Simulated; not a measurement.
# WS₂: Seebeck coefficient of electrons by PBEsol, r²SCAN, PBE and LDA

Tungstenite (WS₂) in the hexagonal space group P6₃/mmc, with a = 3.180 Å and c = 12.500 Å. The same cell, computed in the unnamed code with PBEsol, r²SCAN, PBE and LDA; rigid bands, constant relaxation time.

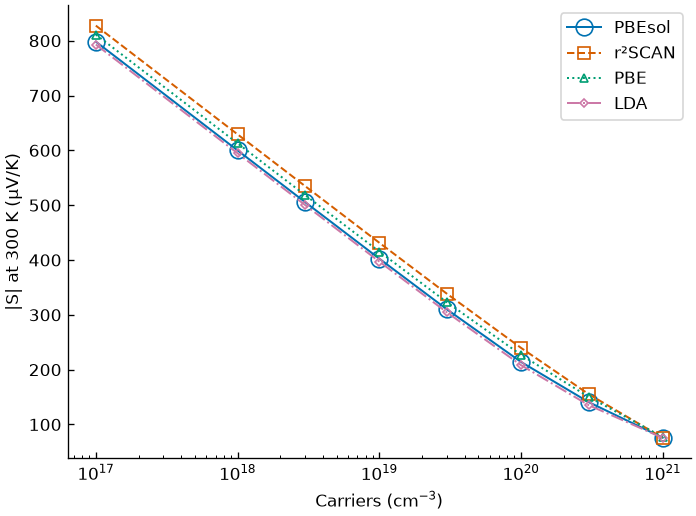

| functional | gap (eV) | |S| at 10²⁰ cm⁻³ (µV/K) |
| --- | --- | --- |
| PBEsol | 1.00 | 214 |
| r²SCAN | 1.15 | 240 |
| PBE | 1.05 | 227 |
| LDA | 0.97 | 208 |

At 10²⁰ cm⁻³ |S| of electrons runs from 208 µV/K with LDA to 240 µV/K with r²SCAN, so the shape of the band edge depends on the functional. Spin–orbit coupling is left out.

Measured cost of this study's runs, whether or not they are used above (WS2, 6 atoms), all on 4 threads of AMD EPYC 9R45 (Zen 5), shared host:

| program | run | level | k-mesh | cutoff | dense mesh | runs | wall time |
| --- | --- | --- | --- | --- | --- | --- | --- |
| unnamed code | SCF | PBEsol | 6×6×2 | 420 eV | – | 1 | 5.8 s |
| unnamed code | relaxation of atoms | PBEsol | 12×12×4 | 420 eV | – | 1 | 3.8 s |
| unnamed code | SCF, dense-mesh levels and bands, from a saved state | PBEsol | 12×12×4 | 420 eV | 18×18×4 | 1 | 3.1 s |
| unnamed code | SCF and states at listed k-points, from a saved state | PBEsol | 12×12×4 | 420 eV | – | 3 | 1.4 to 3.5 s each |
| unnamed code | SCF | PBE, spin-orbit | 12×12×4 | 420 eV | – | 1 | 8.2 s |
| unnamed code | SCF, dense-mesh levels and bands, from a saved state | PBE, spin-orbit | 12×12×4 | 420 eV | 18×18×4 | 1 | 37 s |
| unnamed code | SCF and states at listed k-points, from a saved state | PBE, spin-orbit | 12×12×4 | 420 eV | – | 3 | 10 to 49 s each |
| BoltzTraP2 | BoltzTraP2 interpolation and integration | PBE, spin-orbit | – | – | 18×18×4 | 1 | 3.5 s |
| unnamed code | SCF | r2SCAN | 12×12×4 | 500 eV | – | 1 | 3 s |
| unnamed code | SCF, dense-mesh levels and bands, from a saved state | r2SCAN | 12×12×4 | 500 eV | 18×18×4 | 1 | 5.6 s |
| unnamed code | SCF and states at listed k-points, from a saved state | r2SCAN | 12×12×4 | 500 eV | – | 3 | 2.6 to 6.1 s each |
| unnamed code | SCF | PBE | 12×12×4 | 420 eV | – | 1 | 1.3 s |
| unnamed code | SCF, dense-mesh levels and bands, from a saved state | PBE | 12×12×4 | 420 eV | 18×18×4 | 1 | 3 s |
| unnamed code | SCF and states at listed k-points, from a saved state | PBE | 12×12×4 | 420 eV | – | 3 | 1.2 to 3.2 s each |
| unnamed code | SCF | LDA | 12×12×4 | 420 eV | – | 1 | 1.2 s |
| unnamed code | SCF | LDA, spin-orbit | 12×12×4 | 420 eV | – | 1 | 5.9 s |
| unnamed code | SCF, dense-mesh levels and bands, from a saved state | LDA | 12×12×4 | 420 eV | 18×18×4 | 1 | 3 s |
| unnamed code | SCF and states at listed k-points, from a saved state | LDA | 12×12×4 | 420 eV | – | 3 | 1.3 to 3.2 s each |

Each time is that of one step. Some steps read the files of earlier runs, which need not all be listed here.
